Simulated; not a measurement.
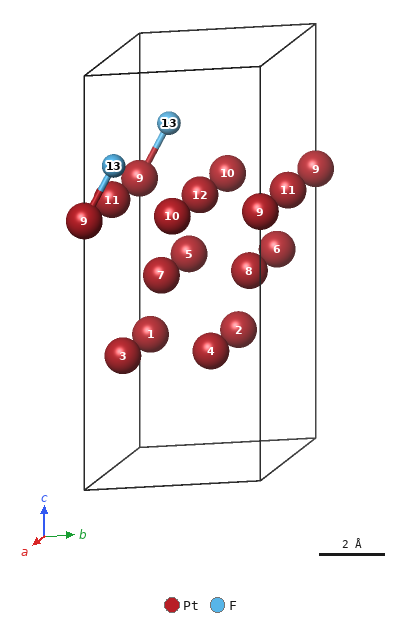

**Figure 1.** The input geometry (ball-and-stick view of the cell of the calculation, with the vacuum cut short, seen slightly off an axis; bonded neighbours outside the cell are drawn too; atoms are numbered from 1 in the order of the input). An atom can appear more than once, as a periodic image.

## Pt$_{12}$F: geometry relaxation (part 1 of 2)

Pt$_{12}$F (slab, 13 atoms in the cell), computed with DFT PBE, scalar-relativistic, plane waves, PAW, PAW set soft_1, no spin polarisation.

The structure derives from an entry of the Crystallography Open Database. The input holds or restrains some coordinates. Forces given for the steps count only the free coordinates. Figures and captions count atoms from 1; the log counts them from 0 in places.

## The input
```yaml
crystal:
  lattice:
    - [5.614328133, 0.0, 0.0]
    - [-2.8071640665, 4.8621507884, 0.0]
    - [0.0, 0.0, 20.1192652934]
  atoms:
    - { symbol: Pt, position: [0.3333333333, 0.1666666667, 0.198814417] }
    - { symbol: Pt, position: [0.3333333333, 0.6666666667, 0.198814417] }
    - { symbol: Pt, position: [0.8333333333, 0.1666666667, 0.198814417] }
    - { symbol: Pt, position: [0.8333333333, 0.6666666667, 0.198814417] }
    - { symbol: Pt, position: [0.1666666667, 0.3333333333, 0.3136149997] }
    - { symbol: Pt, position: [0.1666666667, 0.8333333333, 0.3136149997] }
    - { symbol: Pt, position: [0.6666666667, 0.3333333333, 0.3136149997] }
    - { symbol: Pt, position: [0.6666666667, 0.8333333333, 0.3136149997] }
    - { symbol: Pt, position: [0.0, 0.0, 0.4284085511] }
    - { symbol: Pt, position: [0.0, 0.5, 0.4284085511] }
    - { symbol: Pt, position: [0.5, 0.0, 0.4284085511] }
    - { symbol: Pt, position: [0.5, 0.5, 0.4284085511] }
    - { symbol: F, position: [0.0, 0.1666666667, 0.5139302271] }
basis:
  ecutwfc: 420
kpoints:
  mp_grid: { grid: [6, 6, 1] }
hamiltonian:
  xc: pbe
  pseudopotentials: { kind: paw, paw: { folder: soft_1 } }
scf:
  occupations: { method: gaussian, width: 0.1 }
output:
  forces: true
  eigenvalues: true
  write_density: true
  write_potential: true
  elf: true
  volumetric_format: npy
relax:
  adjacent_minimum: "off"
  f_tol: 0.025
  max_steps: 16
  constraints:
    - { sites: [0, 1, 2, 3, 4, 5, 6, 7, 8, 9, 10, 11] }
    - { sites: [12], fix: xy }
efield:
  axis: 3
  dipole_correction: true
  ramp_width: 0.04
```

Hardware: 4 threads of AMD EPYC (Zen 3), 64 GiB of memory available, shared host.

Run as:
```bash
dft run input.yaml --threads 4 --pin off --max-ram 12288MiB --backend cpu --events-out ev --progress --plain --runs-dir out
```

## The program's output
```
Engine: dft, x86_64-unknown-linux-gnu
Pseudopotentials: kind: paw
Pseudopotential: Pt, paw, valence charge 18, recommended cutoff 420 eV (normal), [file]
Pseudopotential: F, paw, valence charge 7, recommended cutoff 420 eV (normal), [file]
Functional definition: PBE
  parameter kappa = 0.804
  parameter beta = 0.06672455060314922
  exchange = pbe_x(kappa = kappa, mu = beta*pi^2/3)
  correlation = pbe_c(beta = beta)
Crystal: 13 atoms, lattice volume = 549.210 Å³
Basis set: ecut = 420 eV, 10783 PW (Γ), exchange–correlation on 80×80×270 points (8 copies of the dense FFT grid, shifted against one another)
Bands: 134, of which v1, the nominal top of the filled ones, is band 112 counted from 1 (111 counted from 0)
Symmetry: 1 space group operations
Space group: P1 (ITA 1), of the structure as read, at distance tolerance 8.2e-5 Å
k-points: 20 of 36 (time reversal used)
Non-local potential: Pt, projectors of the file, l = 0: 3, l = 1: 2, l = 2: 2, l = 3: 1
Non-local potential: F, projectors of the file, l = 0: 2, l = 1: 2, l = 2: 1
PAW form: soft (Blöchl's): semilocal exchange-correlation on the pseudo side does not see the compensation charge
PAW one-centre angular grid: Pt, 590 points (default); XC on 64 Gauss nodes
PAW one-centre angular grid: F, 110 points (default); XC on 64 Gauss nodes
Initial density: superposition of atomic densities (neutral atoms: chi_scale 0, normalization atom)
Initial wavefunctions: pseudopotential atomic-orbital guess
Functional: x = pbe(κ = 0.804, μ = 0.2195149727645171), c = pbe(β = 0.06672455060314922)
SCF iter   1: F=—  HF=-151104.148178 eV  |F-HF|=—  |Δ(HF+E_count)|=         —  Δρ=6.12e-2  dr2=2.38e1  ethr=3.10e-3  p=-0.000 e·Å  D=-1.21e-5 V/Å  ΔV_dip=0.00 eV  dr2_dipole=3.85e-2  V_vac-E_F(+/−)=4.80/4.80 eV  ⟨swp⟩=7.3  Hψ=10966  notcnv=0  defer=68
efield: sawtooth ramp at fractional position 0.8364 (placed from the atoms, in the widest stretch of the axis that holds none; the zero of the levels goes with the place), width 0.0400; the density the first Hamiltonian is built on has a dipole p = -0.000 e·Å; the dipole correction subtracts the counter field D = -1.21e-5 V/Å, which shifts the + side's vacuum level by +0.00 eV against the − side's; the planar-averaged density in the ramp window peaks in size at 9.7e-6 e/Å³
preconditioner: auto → LDOS  [metal: Δε(μ)=0.007 eV  Ē_g=7.311 eV  σ=0.100 eV  W_gap=0.04  n_scr=122 (ndim 8)  ℏωp=17.9 eV  f_vac=0.579  D(μ)=19.39/eV (n_scr^D=136)  β→1.0]
SCF iter   2: F=—  HF=-151101.964212 eV  |F-HF|=—  |Δ(HF+E_count)|=    2.18e0  Δρ=4.81e-2  dr2=1.25e1  ethr=3.10e-3  p=-0.089 e·Å  D=-2.92e-2 V/Å  ΔV_dip=0.59 eV  dr2_dipole=3.17e-1  V_vac-E_F(+/−)=6.63/6.05 eV  ⟨swp⟩=3.0  Hψ=6922  notcnv=0  defer=260
SCF iter   3: F=—  HF=-151098.753692 eV  |F-HF|=—  |Δ(HF+E_count)|=    3.21e0  Δρ=1.33e-2  dr2=1.44e0  ethr=3.10e-3  p=-0.061 e·Å  D=-2.02e-2 V/Å  ΔV_dip=0.41 eV  dr2_dipole=8.00e-3  V_vac-E_F(+/−)=6.12/5.71 eV  ⟨swp⟩=2.0  Hψ=5200  notcnv=0  defer=262
SCF iter   4: F=—  HF=-151098.517501 eV  |F-HF|=—  |Δ(HF+E_count)|=   2.36e-1  Δρ=4.07e-3  dr2=3.77e-1  ethr=6.44e-4  p=-0.103 e·Å  D=-3.40e-2 V/Å  ΔV_dip=0.68 eV  dr2_dipole=1.57e-2  V_vac-E_F(+/−)=6.36/5.68 eV  ⟨swp⟩=2.0  Hψ=4527  notcnv=0  defer=262
SCF iter   5: F=—  HF=-151098.493134 eV  |F-HF|=—  |Δ(HF+E_count)|=   2.44e-2  Δρ=2.42e-3  dr2=8.53e-2  ethr=1.69e-4  p=-0.113 e·Å  D=-3.73e-2 V/Å  ΔV_dip=0.75 eV  dr2_dipole=1.50e-2  V_vac-E_F(+/−)=6.53/5.78 eV  ⟨swp⟩=2.0  Hψ=2977  notcnv=0  defer=262
SCF iter   6: F=—  HF=-151098.492915 eV  |F-HF|=—  |Δ(HF+E_count)|=   2.19e-4  Δρ=1.20e-3  dr2=3.52e-2  ethr=3.82e-5  p=-0.116 e·Å  D=-3.83e-2 V/Å  ΔV_dip=0.77 eV  dr2_dipole=7.00e-3  V_vac-E_F(+/−)=6.52/5.75 eV  ⟨swp⟩=1.6  Hψ=2525  notcnv=0  defer=262
SCF iter   7: F=—  HF=-151098.491356 eV  |F-HF|=—  |Δ(HF+E_count)|=   1.56e-3  Δρ=5.90e-4  dr2=4.90e-3  ethr=1.58e-5  p=-0.115 e·Å  D=-3.79e-2 V/Å  ΔV_dip=0.76 eV  dr2_dipole=6.30e-4  V_vac-E_F(+/−)=6.52/5.76 eV  ⟨swp⟩=1.9  Hψ=2993  notcnv=0  defer=262
SCF iter   8: F=—  HF=-151098.491435 eV  |F-HF|=—  |Δ(HF+E_count)|=   7.95e-5  Δρ=2.52e-4  dr2=8.43e-4  ethr=2.20e-6  p=-0.114 e·Å  D=-3.75e-2 V/Å  ΔV_dip=0.76 eV  dr2_dipole=1.71e-7  V_vac-E_F(+/−)=6.51/5.76 eV  ⟨swp⟩=1.9  Hψ=3221  notcnv=0  defer=262
SCF iter   9: F=—  HF=-151098.491546 eV  |F-HF|=—  |Δ(HF+E_count)|=   1.10e-4  Δρ=1.44e-4  dr2=3.00e-4  ethr=3.78e-7  p=-0.113 e·Å  D=-3.72e-2 V/Å  ΔV_dip=0.75 eV  dr2_dipole=1.49e-5  V_vac-E_F(+/−)=6.51/5.76 eV  ⟨swp⟩=2.1  Hψ=3474  notcnv=0  defer=262
SCF iter  10: F=—  HF=-151098.491564 eV  |F-HF|=—  |Δ(HF+E_count)|=   1.89e-5  Δρ=7.24e-5  dr2=8.21e-5  ethr=1.34e-7  p=-0.113 e·Å  D=-3.72e-2 V/Å  ΔV_dip=0.75 eV  dr2_dipole=1.59e-6  V_vac-E_F(+/−)=6.51/5.76 eV  ⟨swp⟩=1.2  Hψ=2693  notcnv=0  defer=262
SCF iter  11: F=-151098.491557 eV  HF=-151098.491561 eV  |F-HF|=4.16e-6  |Δ(HF+E_count)|=   3.21e-6  Δρ=2.48e-5  dr2=9.81e-6  ethr=7.01e-9  p=-0.113 e·Å  D=-3.72e-2 V/Å  ΔV_dip=0.75 eV  dr2_dipole=1.35e-7  V_vac-E_F(+/−)=6.51/5.76 eV  ⟨swp⟩=22.7  Hψ=29022  notcnv=0
SCF 1 converged in 11 iterations: F = -151098.491557 eV  dr2 = 9.81e-6
  greatest PAW one-centre occupation: 1.000 electrons in one spin orbital (limit 2), on the Pt atom at site 8 (counted from 0), in its partial waves of l = 0
relax step   1: F+E_penalty+E_count = -151098.49155705 eV  Δ(F+E_penalty+E_count) = +0.000e0 eV  max|allowed force component| = 1.305e0 eV/Å  Δτ_max = 0.0000 Å  (11 SCF iters, dr2 threshold 1.56e-5 eV, accepted)
Initial density: handed on by an earlier stage of this run
Initial wavefunctions: those handed on with the density
iter 1 solved again at ethr=4.07e-5 eV; its pass at ethr=3.10e-3 eV (dr2=9.07e-2 eV) is discarded
SCF iter   1: F=—  HF=-151098.552391 eV  |F-HF|=—  |Δ(HF+E_count)|=         —  Δρ=3.91e-3  dr2=9.35e-2  ethr=4.07e-5  p=-0.113 e·Å  D=-3.72e-2 V/Å  ΔV_dip=0.75 eV  dr2_dipole=3.22e-2  V_vac-E_F(+/−)=6.51/5.76 eV  ⟨swp⟩=2.0  Hψ=7058  notcnv=0  defer=262
efield: sawtooth ramp at fractional position 0.8364 (handed on by an earlier solve), width 0.0400; the density the first Hamiltonian is built on has a dipole p = -0.113 e·Å; the dipole correction subtracts the counter field D = -3.72e-2 V/Å, which shifts the + side's vacuum level by +0.75 eV against the − side's; the planar-averaged density in the ramp window peaks in size at 1.0e-5 e/Å³
preconditioner: auto → LDOS  [metal: Δε(μ)=0.003 eV  Ē_g=7.350 eV  σ=0.100 eV  W_gap=0.02  n_scr=122 (ndim 8)  ℏωp=17.9 eV  f_vac=0.581  D(μ)=30.88/eV (n_scr^D=290)  β→1.0]
SCF iter   2: F=—  HF=-151098.546746 eV  |F-HF|=—  |Δ(HF+E_count)|=   5.65e-3  Δρ=1.54e-3  dr2=1.30e-2  ethr=4.07e-5  p=-0.142 e·Å  D=-4.68e-2 V/Å  ΔV_dip=0.94 eV  dr2_dipole=2.12e-3  V_vac-E_F(+/−)=6.70/5.76 eV  ⟨swp⟩=2.0  Hψ=3672  notcnv=0  defer=262
SCF iter   3: F=—  HF=-151098.545407 eV  |F-HF|=—  |Δ(HF+E_count)|=   1.34e-3  Δρ=5.47e-4  dr2=3.87e-3  ethr=5.81e-6  p=-0.137 e·Å  D=-4.52e-2 V/Å  ΔV_dip=0.91 eV  dr2_dipole=9.71e-4  V_vac-E_F(+/−)=6.67/5.76 eV  ⟨swp⟩=2.1  Hψ=3701  notcnv=0  defer=262
SCF iter   4: F=—  HF=-151098.545108 eV  |F-HF|=—  |Δ(HF+E_count)|=   2.99e-4  Δρ=2.26e-4  dr2=4.01e-4  ethr=1.73e-6  p=-0.142 e·Å  D=-4.68e-2 V/Å  ΔV_dip=0.94 eV  dr2_dipole=1.80e-5  V_vac-E_F(+/−)=6.70/5.76 eV  ⟨swp⟩=2.0  Hψ=3713  notcnv=0  defer=262
SCF iter   5: F=-151098.545083 eV  HF=-151098.545107 eV  |F-HF|=2.40e-5  |Δ(HF+E_count)|=   7.97e-7  Δρ=9.02e-5  dr2=6.31e-5  ethr=4.48e-8  p=-0.142 e·Å  D=-4.68e-2 V/Å  ΔV_dip=0.94 eV  dr2_dipole=1.24e-6  V_vac-E_F(+/−)=6.70/5.76 eV  ⟨swp⟩=21.4  Hψ=30930  notcnv=0
SCF 2 converged in 5 iterations: F = -151098.545083 eV  dr2 = 6.31e-5
relax step   2: F+E_penalty+E_count = -151098.54508310 eV  Δ(F+E_penalty+E_count) = -5.353e-2 eV  max|allowed force component| = 3.714e-1 eV/Å  Δτ_max = 0.0656 Å  (5 SCF iters, dr2 threshold 1.00e-4 eV, accepted)
SCF iter   1: F=—  HF=-151098.551786 eV  |F-HF|=—  |Δ(HF+E_count)|=         —  Δρ=1.70e-3  dr2=1.75e-2  ethr=8.29e-5  p=-0.142 e·Å  D=-4.68e-2 V/Å  ΔV_dip=0.94 eV  dr2_dipole=5.97e-3  V_vac-E_F(+/−)=6.70/5.76 eV  ⟨swp⟩=2.0  Hψ=4718  notcnv=0  defer=244
efield: sawtooth ramp at fractional position 0.8364 (handed on by an earlier solve), width 0.0400; the density the first Hamiltonian is built on has a dipole p = -0.142 e·Å; the dipole correction subtracts the counter field D = -4.68e-2 V/Å, which shifts the + side's vacuum level by +0.94 eV against the − side's; the planar-averaged density in the ramp window peaks in size at 1.1e-5 e/Å³
preconditioner: auto → LDOS  [metal: Δε(μ)=0.006 eV  Ē_g=7.346 eV  σ=0.100 eV  W_gap=0.03  n_scr=122 (ndim 8)  ℏωp=17.9 eV  f_vac=0.580  D(μ)=31.09/eV (n_scr^D=302)  β→1.0]
SCF iter   2: F=—  HF=-151098.550607 eV  |F-HF|=—  |Δ(HF+E_count)|=   1.18e-3  Δρ=6.89e-4  dr2=2.79e-3  ethr=7.84e-6  p=-0.155 e·Å  D=-5.11e-2 V/Å  ΔV_dip=1.03 eV  dr2_dipole=4.19e-4  V_vac-E_F(+/−)=6.78/5.75 eV  ⟨swp⟩=2.0  Hψ=4153  notcnv=0  defer=247
SCF iter   3: F=—  HF=-151098.550802 eV  |F-HF|=—  |Δ(HF+E_count)|=   1.95e-4  Δρ=2.81e-4  dr2=1.05e-3  ethr=1.25e-6  p=-0.153 e·Å  D=-5.04e-2 V/Å  ΔV_dip=1.01 eV  dr2_dipole=1.85e-4  V_vac-E_F(+/−)=6.77/5.75 eV  ⟨swp⟩=2.6  Hψ=3745  notcnv=0  defer=247
SCF iter   4: F=—  HF=-151098.550713 eV  |F-HF|=—  |Δ(HF+E_count)|=   8.89e-5  Δρ=1.29e-4  dr2=2.12e-4  ethr=4.69e-7  p=-0.155 e·Å  D=-5.11e-2 V/Å  ΔV_dip=1.03 eV  dr2_dipole=9.59e-6  V_vac-E_F(+/−)=6.78/5.75 eV  ⟨swp⟩=2.2  Hψ=3808  notcnv=0  defer=247
SCF iter   5: F=—  HF=-151098.550694 eV  |F-HF|=—  |Δ(HF+E_count)|=   1.88e-5  Δρ=5.58e-5  dr2=1.47e-5  ethr=9.51e-8  p=-0.155 e·Å  D=-5.11e-2 V/Å  ΔV_dip=1.03 eV  dr2_dipole=3.93e-7  V_vac-E_F(+/−)=6.78/5.75 eV  ⟨swp⟩=3.0  Hψ=4463  notcnv=0  defer=247
SCF iter   6: F=-151098.550704 eV  HF=-151098.550705 eV  |F-HF|=1.62e-6  |Δ(HF+E_count)|=   1.09e-5  Δρ=1.92e-5  dr2=4.04e-6  ethr=3.87e-9  p=-0.155 e·Å  D=-5.11e-2 V/Å  ΔV_dip=1.03 eV  dr2_dipole=3.57e-8  V_vac-E_F(+/−)=6.78/5.75 eV  ⟨swp⟩=20.6  Hψ=25844  notcnv=0
SCF 3 converged in 6 iterations: F = -151098.550704 eV  dr2 = 4.04e-6
relax step   3: F+E_penalty+E_count = -151098.55070371 eV  Δ(F+E_penalty+E_count) = -5.621e-3 eV  max|allowed force component| = 2.297e-2 eV/Å  Δτ_max = 0.0292 Å  (6 SCF iters, dr2 threshold 8.62e-6 eV, accepted)
iter 1 solved again at ethr=1.82e-9 eV; its pass at ethr=3.10e-3 eV (dr2=4.07e-6 eV) is discarded
SCF iter   1: F=—  HF=-151098.550663 eV  |F-HF|=—  |Δ(HF+E_count)|=         —  Δρ=1.92e-5  dr2=4.06e-6  ethr=1.82e-9  p=-0.155 e·Å  D=-5.11e-2 V/Å  ΔV_dip=1.03 eV  dr2_dipole=3.71e-8  V_vac-E_F(+/−)=6.78/5.75 eV  ⟨swp⟩=1.0  Hψ=6360  notcnv=0
efield: sawtooth ramp at fractional position 0.8364 (handed on by an earlier solve), width 0.0400; the density the first Hamiltonian is built on has a dipole p = -0.155 e·Å; the dipole correction subtracts the counter field D = -5.11e-2 V/Å, which shifts the + side's vacuum level by +1.03 eV against the − side's; the planar-averaged density in the ramp window peaks in size at 1.1e-5 e/Å³
preconditioner: auto → LDOS  [metal: Δε(μ)=0.005 eV  Ē_g=7.351 eV  σ=0.100 eV  W_gap=0.03  n_scr=122 (ndim 8)  ℏωp=17.9 eV  f_vac=0.580  D(μ)=31.14/eV (n_scr^D=302)  β→1.0]
SCF iter   2: F=—  HF=-151098.550707 eV  |F-HF|=—  |Δ(HF+E_count)|=   4.40e-5  Δρ=1.17e-5  dr2=1.58e-6  ethr=1.82e-9  p=-0.155 e·Å  D=-5.11e-2 V/Å  ΔV_dip=1.03 eV  dr2_dipole=4.63e-8  V_vac-E_F(+/−)=6.78/5.75 eV  ⟨swp⟩=2.0  Hψ=3667  notcnv=0
SCF iter   3: F=—  HF=-151098.550707 eV  |F-HF|=—  |Δ(HF+E_count)|=   3.36e-8  Δρ=7.52e-6  dr2=1.12e-6  ethr=7.07e-10  p=-0.155 e·Å  D=-5.11e-2 V/Å  ΔV_dip=1.03 eV  dr2_dipole=3.19e-8  V_vac-E_F(+/−)=6.78/5.75 eV  ⟨swp⟩=2.0  Hψ=3689  notcnv=0
SCF iter   4: F=—  HF=-151098.550707 eV  |F-HF|=—  |Δ(HF+E_count)|=   2.88e-8  Δρ=3.27e-6  dr2=1.26e-7  ethr=5.03e-10  p=-0.155 e·Å  D=-5.11e-2 V/Å  ΔV_dip=1.03 eV  dr2_dipole=1.03e-8  V_vac-E_F(+/−)=6.78/5.75 eV  ⟨swp⟩=2.0  Hψ=3647  notcnv=0
SCF iter   5: F=-151098.550707 eV  HF=-151098.550707 eV  |F-HF|=2.05e-8  |Δ(HF+E_count)|=   7.80e-8  Δρ=1.61e-6  dr2=3.19e-8  ethr=4.48e-11  p=-0.155 e·Å  D=-5.11e-2 V/Å  ΔV_dip=1.03 eV  dr2_dipole=4.83e-9  V_vac-E_F(+/−)=6.78/5.75 eV  ⟨swp⟩=15.1  Hψ=20407  notcnv=0
SCF 4 converged in 5 iterations: F = -151098.550707 eV  dr2 = 3.19e-8
relax step   4: F+E_penalty+E_count = -151098.55070712 eV  Δ(F+E_penalty+E_count) = -3.408e-6 eV  max|allowed force component| = 2.190e-2 eV/Å  Δτ_max = 0.0000 Å  (5 SCF iters, accepted)
```

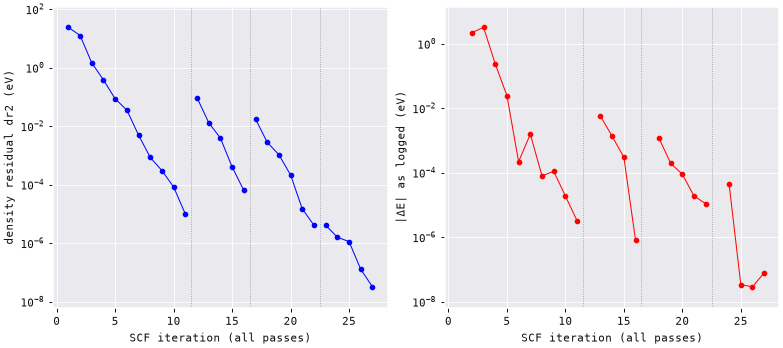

**Figure 2.** Convergence of the self-consistent field: density residual dr2 and size of the energy change against the SCF iteration. The dotted lines part the SCF passes of the relaxation: geometry steps, rejected trials and re-solves on a re-selected basis. The passes take 11, 5, 6 and 5 iterations.

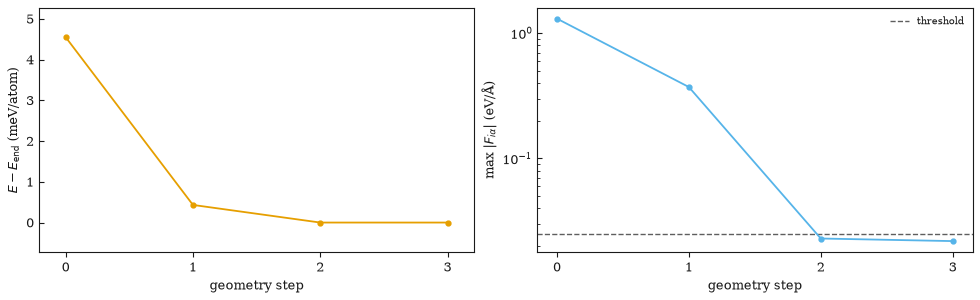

**Figure 3.** Progress of the restrained relaxation, step by step (the first geometry is step 0 here and step 1 in the log).

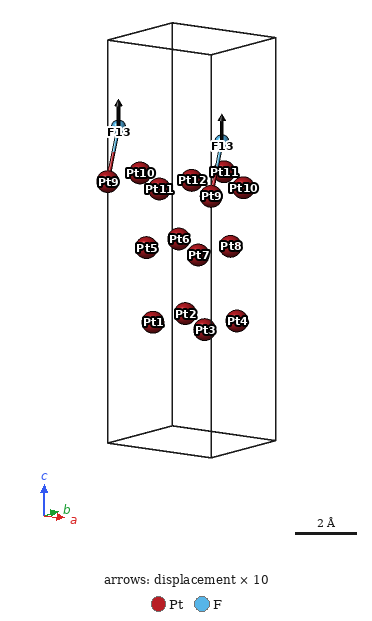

**Figure 4.** The starting structure with the displacements as black arrows, magnified 10 times (ball-and-stick view of the cell of the calculation, with the vacuum cut short, seen slightly off an axis). The largest move is that of F13, 0.095 Å. Pt stays in place. The cell doesn't change. Distances before and after: Pt9–F13 1.959 → 2.042 Å. Over 3 geometry steps the energy falls by 4.5 meV per atom. The largest force component goes from 1.3 to 0.022 eV/Å. (Atoms are counted from 1 in the order of the input.)

```
WARN: The input density's exchange-correlation potential varies sharply where the density is thin. Do not read a vacuum level from v_tot or v_xc, or from such a field of the output density. On a cell that repeats whose density bears no net charge and no dipole along the vacuum's axis use v_es (v_loc + v_h of the components); under efield.dipole_correction with no amplitude use v_es + v_field, which holds any external_charges[].barrier, or the levels of the report's work_function block, which leave it out; under a non-zero efield.amplitude the vacuum is tilted and has no level; on a cell that repeats and bears such a dipole with no correction it is tilted too, and efield.dipole_correction with no amplitude gives each side of its ramp a level where efield: is served; in a cell that repeats whose density bears a net charge (total_charge, or a fill off its count) it is curved and has none; of a slab under crystal.periodic whose density bears no net charge use v_es, which has a level on each side, short of where the two are joined; of another it falls or rises all the way out and has none; of a slab beside external_charges read slab_vacuum_level instead, which it has where they leave it neutral. The grid or the basis barely resolves most such structure, and the values can differ between equally converged runs; as a rule a tighter scf.convergence.dr2_threshold does not remove it. Where the density itself ripples (under the LDA too) a higher basis.ecutwfc lessens it. The files hold the spikes' plane waves up to the density's cutoff. Files: v_tot and the like, and their columns of v_z.tsv (output.write_potential); v_xc and the like, and their columns of v_comp_z.tsv (output.write_potential_components); where files of the output density stand in their place, no point of their own thin density is over the threshold below, and this is of outcome.potential() and, of a run that writes arrays (npy), the arrays of these names. Measured: with its Gaussian average of σ = 0.25 Å subtracted twice, the exchange-correlation potential is over 0.1 eV at 15 of the grid points where the equally averaged density (valence and model cores) is under 1e-3 e/Å³, and 0.117 eV at the most among them, at an averaged density of 6.2e-8 e/Å³. See output.write_potential in the manual, Limitations
SCF converged after 5 iterations
Free energy (F): -151098.550707 eV
Harris-Foulkes:  -151098.550707 eV  (|F-HF|=2.05e-8)
Internal energy: -151098.394996 eV  (E = F + TS)
E sigma→0 (E₀):  -151098.472852 eV
Entropy (-TS):   -0.155711 eV (-11.978 meV/atom)
Fermi energy:    3.591796 eV
Dipole field:    D = -0.051092 V/Å  (p = -0.155071 e·Å, saw-weighted, corrected)
Work function:   Φ+ = 6.7824 eV   Φ− = 5.7545 eV
Levels:          The Fermi level and band energies are counted from a zero that moves with the ramp; work functions are not
```
